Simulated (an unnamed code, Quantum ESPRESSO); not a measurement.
# Pb (Lead): heat capacity C_V against temperature, fitted and tested on a withheld row

System: Pb (Lead), 1 Pb in the cell, space group Fm-3m. Cell as run: a = 3.451, b = 3.451, c = 3.451 Å, angles 60.0, 60.0, 60.0°, 1 atoms.

Method: DFT LDA, scalar-relativistic, plane waves, PseudoDojo norm-conserving pseudopotentials (Quantum ESPRESSO 7.5). Settings shared by all rows: cutoff 56 Ry, 16×16×16 k-mesh, Marzari-Vanderbilt occupations, smearing width 0.02 Ry, 4×4×4 q-mesh, acoustic sum rule “crystal”, DOS mesh 16×16×16. λ is 0.96 by Gaussian broadening on the dense mesh and 1.1 by the unnamed code's sums without a broadening; neither is converged in the meshes. These are harmonic frequencies at zero temperature: anharmonic shifts and linewidths and thermal expansion are left out. Spin-orbit coupling is left out, which can matter for the heavy elements here.

Harmonic thermodynamic functions per atom, summed over the density of states scaled to three modes an atom; melting is ignored.

Results; the value marked ? is withheld:

| temperature (K) | heat capacity C_V (J/mol-atom/K) |
| --- | --- |
| 0 | 0.00 |
| 50 | 20.56 |
| 100 | 23.72 |
| 200 | 24.63 |
| 300 | ? |
| 400 | 24.86 |
| 500 | 24.89 |
| 600 | 24.91 |
| 700 | 24.92 |
| 800 | 24.92 |
| 900 | 24.93 |
| 1000 | 24.93 |

Q: What heat capacity C_V should the row at temperature = 300 K hold? Fit a suitable law to the other rows.

**Law.** At high temperature the harmonic heat capacity approaches 3R as C_V = 3R (1 − Θ²/20T² + b/T⁴), a parabola in 1/T², with Θ the second-moment Debye temperature. Only rows above 0.85 × 3R are used. In symbols, C_V = c0 + c1 w + c2 w², w = 10⁴/T², with heat capacity C_V in J/mol-atom/K.

**Fit.** Least squares on 9 rows gives c0 = 24.9428, c1 = -1.2663 and c2 = 0.04359.

| temperature (K) | w | computed | fit | computed − fit |
| --- | --- | --- | --- | --- |
| 100 | 1 | 23.72 | 23.720 | 0.000 |
| 200 | 0.25 | 24.63 | 24.629 | 0.001 |
| 400 | 0.0625 | 24.86 | 24.864 | -0.004 |
| 500 | 0.04 | 24.89 | 24.892 | -0.002 |
| 600 | 0.027778 | 24.91 | 24.908 | 0.002 |
| 700 | 0.020408 | 24.92 | 24.917 | 0.003 |
| 800 | 0.015625 | 24.92 | 24.923 | -0.003 |
| 900 | 0.012346 | 24.93 | 24.927 | 0.003 |
| 1000 | 0.01 | 24.93 | 24.930 | 0.000 |

The intercept, 24.94, stands against 3R = 24.94 J/(mol K). From the linear term, Θ = √(−20 × 10⁴ c1 / c0) = 101 K.

**Prediction.** At temperature = 300 K, w = 0.11111, so the law predicts 24.803 J/mol-atom/K. The computed value is 24.80 J/mol-atom/K, within one unit of its last digit of the prediction. The row lies between fitted rows, so this is an interpolation. The miss is of the size of the rounding of the printed values.

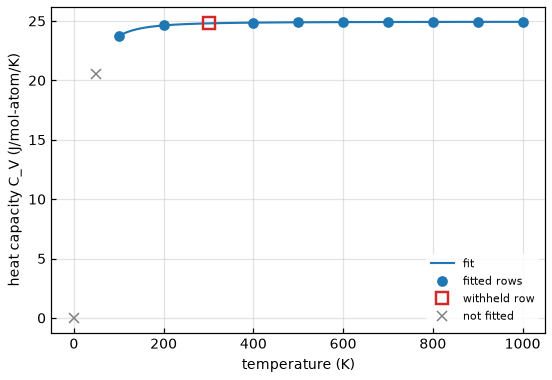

The rows, the fitted law and the withheld row.

Measured cost of this study's runs, whether or not they are used above (LDA, Pb, 1 atom, k-mesh 16×16×16, cutoff 56 Ry, q-mesh 4×4×4), on shared hosts:

| program | run | hardware | wall time |
| --- | --- | --- | --- |
| Quantum ESPRESSO's ph.x | phonons by linear response | 4 MPI ranks of Arm Neoverse V2 | 33 min |
| Quantum ESPRESSO's matdyn.x | phonon density of states, Eliashberg function | 1 thread of Arm Neoverse V2 | 6.1 s |

Each time is that of one step. Some steps read the files of earlier runs, which need not all be listed here.

[Hosts, paths, dates, database ids (printed as entryN), source tags and the programs' standing remarks are cut or masked in the printed files.]
